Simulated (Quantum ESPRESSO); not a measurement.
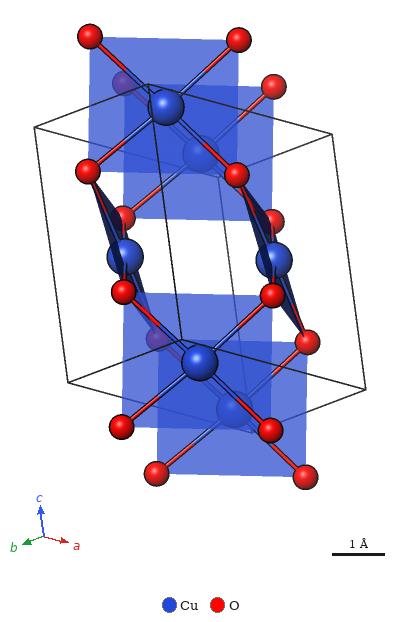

The structure (polyhedral view of the cell 2 times as large as that of the calculation, set on its symmetry axes, seen at an oblique angle; polyhedra are completed across the faces of the cell). An atom can appear more than once, as a periodic image.

# Relaxation of cell and atoms of CuO (part 1 of 3)

The run: relaxation of cell and atoms of CuO (Cc, 4 atoms in the cell). Method and program: Kohn-Sham DFT of a periodic cell, PBEsol, GBRV 1.5 PBEsol, no spin polarisation (Quantum ESPRESSO 7.5).

The structure derives from an entry of the Crystallography Open Database.

### Input
```
&CONTROL
  calculation = 'vc-relax'
  prefix = 'pwscf'
  outdir = './tmp'
  pseudo_dir = './pseudo'
  tprnfor = .true.
  tstress = .true.
  disk_io = 'low'
  nstep = 40
  forc_conv_thr = 0.0004
  etot_conv_thr = 1d-05
/
&SYSTEM
  ibrav = 0
  nat = 4
  ntyp = 2
  ecutwfc = 56
  ecutrho = 448
  nbnd = 34
  occupations = 'smearing'
  smearing = 'fd'
  degauss = 0.00367493
/
&ELECTRONS
  conv_thr = 8d-10
  electron_maxstep = 120
  mixing_beta = 0.5
/
&IONS
  ion_dynamics = 'bfgs'
/
&CELL
  cell_dynamics = 'bfgs'
  press = 0
  press_conv_thr = 0.3
/
ATOMIC_SPECIES
Cu    63.5460 cu_pbesol_v1.2.uspp.F.UPF
O     15.9990 o_pbesol_v1.2.uspp.F.UPF
CELL_PARAMETERS angstrom
   2.3446500000   -1.7134000000    0.0000000000
   2.3446500000    1.7134000000    0.0000000000
  -0.8605543552    0.0000000000    5.0594363927
ATOMIC_POSITIONS crystal
Cu     0.4968000000    0.0032000000    0.5000000000
Cu     0.0032000000    0.4968000000    0.0000000000
O      0.4056000000    0.5714000000    0.7537000000
O      0.5714000000    0.4056000000    0.2537000000
K_POINTS automatic
7 7 4 0 0 0
```

Run on 1 thread of AMD EPYC (Zen 5), 16 GiB of memory available, shared host.

Command:
```bash
OMP_NUM_THREADS=1 pw.x -in pw.in > pw.out
```

### What the program printed
```
This program is part of the open-source Quantum ESPRESSO suite
     for quantum simulation of materials; please cite
         "P. Giannozzi et al., J. Phys.:Condens. Matter 21 395502 (2009);
         "P. Giannozzi et al., J. Phys.:Condens. Matter 29 465901 (2017);
         "P. Giannozzi et al., J. Chem. Phys. 152 154105 (2020);
          URL
     in publications or presentations arising from this work. More details at

     Message from routine setup:
     using ibrav=0 with symmetry is DISCOURAGED, use correct ibrav instead

     G-vector sticks info
     --------------------
     sticks:   dense  smooth     PW     G-vecs:    dense   smooth      PW
     Sum        1021     515    163                43921    15487    2725

     Using Slab Decomposition

     bravais-lattice index     =            0
     lattice parameter (alat)  =       5.4877  a.u.
     unit-cell volume          =     274.3251 (a.u.)^3
     number of atoms/cell      =            4
     number of atomic types    =            2
     number of electrons       =        50.00
     number of Kohn-Sham states=           34
     kinetic-energy cutoff     =      56.0000  Ry
     charge density cutoff     =     448.0000  Ry
     scf convergence threshold =      8.0E-10
     mixing beta               =       0.5000
     number of iterations used =            8  plain     mixing
     energy convergence thresh.=      1.0E-05
     force convergence thresh. =      4.0E-04
     press convergence thresh. =      3.0E-01
     Exchange-correlation= SLA  PW   PSX  PSC
                           (   1   4  10   8   0   0   0)
     nstep                     =           40

     celldm(1)=   5.487734  celldm(2)=   0.000000  celldm(3)=   0.000000
     celldm(4)=   0.000000  celldm(5)=   0.000000  celldm(6)=   0.000000

     crystal axes: (cart. coord. in units of alat)
               a(1) = (   0.807391  -0.590017   0.000000 )
               a(2) = (   0.807391   0.590017   0.000000 )
               a(3) = (  -0.296336   0.000000   1.742240 )

     reciprocal axes: (cart. coord. in units 2 pi/alat)
               b(1) = (  0.619279 -0.847433  0.105332 )
               b(2) = (  0.619279  0.847433  0.105332 )
               b(3) = ( -0.000000  0.000000  0.573974 )

     PseudoPot. # 1 for Cu read from file:
     cu_pbesol_v1.2.uspp.F.UPF
     Pseudo is Ultrasoft + core correction, Zval = 19.0
     Generated by new atomic code, or converted to UPF format
     Using radial grid of  867 points,  6 beta functions with:
                l(1) =   0
                l(2) =   0
                l(3) =   1
                l(4) =   1
                l(5) =   2
                l(6) =   2
     Q(r) pseudized with  8 coefficients,  rinner =    1.150   1.150   1.150
                                                       1.150   1.150

     PseudoPot. # 2 for O  read from file:
     o_pbesol_v1.2.uspp.F.UPF
     Pseudo is Ultrasoft + core correction, Zval =  6.0
     Generated by new atomic code, or converted to UPF format
     Using radial grid of  737 points,  5 beta functions with:
                l(1) =   0
                l(2) =   0
                l(3) =   1
                l(4) =   1
                l(5) =   2
     Q(r) pseudized with  8 coefficients,  rinner =    0.900   0.900   0.900
                                                       0.900   0.900

     atomic species   valence    mass     pseudopotential
     Cu               19.00    63.54600     Cu( 1.00)
     O                 6.00    15.99900     O ( 1.00)

      2 Sym. Ops. (no inversion) found ( 1 have fractional translation)

   Cartesian axes

     site n.     atom                  positions (alat units)
         1        Cu     tau(   1) = (   0.2555275  -0.2912324   0.8711199  )
         2        Cu     tau(   2) = (   0.4036954   0.2912324   0.0000000  )
         3        O      tau(   3) = (   0.5654725   0.0978248   1.3131261  )
         4        O      tau(   4) = (   0.7136404  -0.0978248   0.4420062  )

     number of k points=    60  Fermi-Dirac smearing, width (Ry)=  0.0037
                       cart. coord. in units 2pi/alat
        k(    1) = (   0.0000000   0.0000000   0.0000000), wk =   0.0102041
        k(    2) = (   0.0000000   0.0000000   0.1434935), wk =   0.0204082
        k(    3) = (   0.0000000   0.0000000  -0.2869869), wk =   0.0102041
        k(    4) = (   0.0884684   0.1210619   0.0150475), wk =   0.0408163
        k(    5) = (   0.0884684   0.1210619   0.1585410), wk =   0.0408163
        k(    6) = (   0.0884684   0.1210619  -0.2719394), wk =   0.0408163
        k(    7) = (   0.0884684   0.1210619  -0.1284460), wk =   0.0408163
        k(    8) = (   0.1769368   0.2421238   0.0300950), wk =   0.0408163
        k(    9) = (   0.1769368   0.2421238   0.1735885), wk =   0.0408163
        k(   10) = (   0.1769368   0.2421238  -0.2568919), wk =   0.0408163
        k(   11) = (   0.1769368   0.2421238  -0.1133985), wk =   0.0408163
        k(   12) = (   0.2654052   0.3631856   0.0451425), wk =   0.0408163
        k(   13) = (   0.2654052   0.3631856   0.1886360), wk =   0.0408163
        k(   14) = (   0.2654052   0.3631856  -0.2418444), wk =   0.0408163
        k(   15) = (   0.2654052   0.3631856  -0.0983510), wk =   0.0408163
        k(   16) = (   0.1769368  -0.0000000   0.0300950), wk =   0.0204082
        k(   17) = (   0.1769368  -0.0000000   0.1735885), wk =   0.0204082
        k(   18) = (   0.1769368  -0.0000000  -0.2568919), wk =   0.0204082
        k(   19) = (   0.1769368  -0.0000000  -0.1133985), wk =   0.0204082
        k(   20) = (   0.2654052   0.1210619   0.0451425), wk =   0.0408163
        k(   21) = (   0.2654052   0.1210619   0.1886360), wk =   0.0408163
        k(   22) = (   0.2654052   0.1210619  -0.2418444), wk =   0.0408163
        k(   23) = (   0.2654052   0.1210619  -0.0983510), wk =   0.0408163
        k(   24) = (   0.3538736   0.2421238   0.0601900), wk =   0.0408163
        k(   25) = (   0.3538736   0.2421238   0.2036835), wk =   0.0408163
        k(   26) = (   0.3538736   0.2421238  -0.2267969), wk =   0.0408163
        k(   27) = (   0.3538736   0.2421238  -0.0833035), wk =   0.0408163
        k(   28) = (  -0.1769368  -0.4842475  -0.0300950), wk =   0.0408163
        k(   29) = (  -0.1769368  -0.4842475   0.1133985), wk =   0.0408163
        k(   30) = (  -0.1769368  -0.4842475  -0.3170819), wk =   0.0408163
        k(   31) = (  -0.1769368  -0.4842475  -0.1735885), wk =   0.0408163
        k(   32) = (  -0.0884684  -0.3631856  -0.0150475), wk =   0.0408163
        k(   33) = (  -0.0884684  -0.3631856   0.1284460), wk =   0.0408163
        k(   34) = (  -0.0884684  -0.3631856  -0.3020344), wk =   0.0408163
        k(   35) = (  -0.0884684  -0.3631856  -0.1585410), wk =   0.0408163
        k(   36) = (  -0.0000000  -0.2421238  -0.0000000), wk =   0.0204082
        k(   37) = (  -0.0000000  -0.2421238   0.1434935), wk =   0.0408163
        k(   38) = (  -0.0000000  -0.2421238  -0.2869869), wk =   0.0204082
        k(   39) = (   0.3538736  -0.0000000   0.0601900), wk =   0.0204082
        k(   40) = (   0.3538736  -0.0000000   0.2036835), wk =   0.0204082
        k(   41) = (   0.3538736  -0.0000000  -0.2267969), wk =   0.0204082
        k(   42) = (   0.3538736  -0.0000000  -0.0833035), wk =   0.0204082
        k(   43) = (   0.4423420   0.1210619   0.0752375), wk =   0.0408163
        k(   44) = (   0.4423420   0.1210619   0.2187310), wk =   0.0408163
        k(   45) = (   0.4423420   0.1210619  -0.2117494), wk =   0.0408163
        k(   46) = (   0.4423420   0.1210619  -0.0682560), wk =   0.0408163
        k(   47) = (  -0.0884684  -0.6053094  -0.0150475), wk =   0.0408163
        k(   48) = (  -0.0884684  -0.6053094   0.1284460), wk =   0.0408163
        k(   49) = (  -0.0884684  -0.6053094  -0.3020344), wk =   0.0408163
        k(   50) = (  -0.0884684  -0.6053094  -0.1585410), wk =   0.0408163
        k(   51) = (  -0.0000000  -0.4842475   0.0000000), wk =   0.0204082
        k(   52) = (  -0.0000000  -0.4842475   0.1434935), wk =   0.0408163
        k(   53) = (  -0.0000000  -0.4842475  -0.2869869), wk =   0.0204082
        k(   54) = (   0.5308104   0.0000000   0.0902850), wk =   0.0204082
        k(   55) = (   0.5308104   0.0000000   0.2337784), wk =   0.0204082
        k(   56) = (   0.5308104   0.0000000  -0.1967019), wk =   0.0204082
        k(   57) = (   0.5308104   0.0000000  -0.0532085), wk =   0.0204082
        k(   58) = (  -0.0000000  -0.7263713  -0.0000000), wk =   0.0204082
        k(   59) = (  -0.0000000  -0.7263713   0.1434935), wk =   0.0408163
        k(   60) = (  -0.0000000  -0.7263713  -0.2869869), wk =   0.0204082

     Dense  grid:    43921 G-vectors     FFT dimensions: (  40,  40,  72)

     Smooth grid:    15487 G-vectors     FFT dimensions: (  27,  27,  48)

     Check: negative core charge=   -0.000002

     Initial potential from superposition of free atoms

     starting charge      48.0000, renormalised to      50.0000
     Starting wfcs are   34 randomized atomic wfcs

     Self-consistent Calculation

     iteration #  1     ecut=    56.00 Ry     beta= 0.50
     Davidson diagonalization with overlap
     ethr =  1.00E-02,  avg # of iterations =  4.3

     total energy              =    -868.79155688 Ry
     estimated scf accuracy    <       4.80888012 Ry

     iteration #  2     ecut=    56.00 Ry     beta= 0.50
     Davidson diagonalization with overlap
     ethr =  9.62E-03,  avg # of iterations =  3.0

     total energy              =    -870.41335192 Ry
     estimated scf accuracy    <       8.88050914 Ry

     iteration #  3     ecut=    56.00 Ry     beta= 0.50
     Davidson diagonalization with overlap
     ethr =  9.62E-03,  avg # of iterations =  2.0

     total energy              =    -871.32080260 Ry
     estimated scf accuracy    <       0.28876949 Ry

     iteration #  4     ecut=    56.00 Ry     beta= 0.50
     Davidson diagonalization with overlap
     ethr =  5.78E-04,  avg # of iterations =  2.1

     total energy              =    -871.34885131 Ry
     estimated scf accuracy    <       0.02691973 Ry

     iteration #  5     ecut=    56.00 Ry     beta= 0.50
     Davidson diagonalization with overlap
     ethr =  5.38E-05,  avg # of iterations =  3.1

     total energy              =    -871.35440657 Ry
     estimated scf accuracy    <       0.00324436 Ry

     iteration #  6     ecut=    56.00 Ry     beta= 0.50
     Davidson diagonalization with overlap
     ethr =  6.49E-06,  avg # of iterations =  3.2

     total energy              =    -871.35482476 Ry
     estimated scf accuracy    <       0.00019309 Ry

     iteration #  7     ecut=    56.00 Ry     beta= 0.50
     Davidson diagonalization with overlap
     ethr =  3.86E-07,  avg # of iterations =  2.5

     total energy              =    -871.35478303 Ry
     estimated scf accuracy    <       0.00017262 Ry

     iteration #  8     ecut=    56.00 Ry     beta= 0.50
     Davidson diagonalization with overlap
     ethr =  3.45E-07,  avg # of iterations =  2.0

     total energy              =    -871.35482209 Ry
     estimated scf accuracy    <       0.00001822 Ry

     iteration #  9     ecut=    56.00 Ry     beta= 0.50
     Davidson diagonalization with overlap
     ethr =  3.64E-08,  avg # of iterations =  1.8

     total energy              =    -871.35482343 Ry
     estimated scf accuracy    <       0.00000144 Ry

     iteration # 10     ecut=    56.00 Ry     beta= 0.50
     Davidson diagonalization with overlap
     ethr =  2.89E-09,  avg # of iterations =  2.0

     total energy              =    -871.35482360 Ry
     estimated scf accuracy    <       0.00000006 Ry

[... 215 further cycles ...]
     iteration # 11     ecut=    56.00 Ry     beta= 0.50
     Davidson diagonalization with overlap
     ethr =  7.12E-06,  avg # of iterations =  2.0

     total energy              =    -871.36890721 Ry
     estimated scf accuracy    <       0.00177914 Ry

     iteration # 12     ecut=    56.00 Ry     beta= 0.50
     Davidson diagonalization with overlap
     ethr =  3.56E-06,  avg # of iterations =  2.0

     total energy              =    -871.36911985 Ry
     estimated scf accuracy    <       0.00004514 Ry

     iteration # 13     ecut=    56.00 Ry     beta= 0.50
     Davidson diagonalization with overlap
     ethr =  9.03E-08,  avg # of iterations =  2.6

     total energy              =    -871.36912920 Ry
     estimated scf accuracy    <       0.00000152 Ry

     iteration # 14     ecut=    56.00 Ry     beta= 0.50
     Davidson diagonalization with overlap
     ethr =  3.05E-09,  avg # of iterations =  3.0

     total energy              =    -871.36912974 Ry
     estimated scf accuracy    <       0.00000002 Ry

     iteration # 15     ecut=    56.00 Ry     beta= 0.50
     Davidson diagonalization with overlap
     ethr =  4.17E-11,  avg # of iterations =  4.1

     total energy              =    -871.36912938 Ry
     estimated scf accuracy    <       0.00000155 Ry

     iteration # 16     ecut=    56.00 Ry     beta= 0.50
     Davidson diagonalization with overlap
     ethr =  4.17E-11,  avg # of iterations =  4.5

     total energy              =    -871.36912971 Ry
     estimated scf accuracy    <       0.00000008 Ry

     iteration # 17     ecut=    56.00 Ry     beta= 0.50
     Davidson diagonalization with overlap
     ethr =  4.17E-11,  avg # of iterations =  1.0

     total energy              =    -871.36912969 Ry
     estimated scf accuracy    <       0.00000006 Ry

     iteration # 18     ecut=    56.00 Ry     beta= 0.50
     Davidson diagonalization with overlap
     ethr =  4.17E-11,  avg # of iterations =  2.2

     total energy              =    -871.36912970 Ry
     estimated scf accuracy    <          6.1E-11 Ry
```

Time and hardware: the PBEsol cell relaxation behind this (4 atoms in its input) took 14 min on one thread of AMD EPYC 9R45 (Zen 5). The machine was shared, so the time is rough.
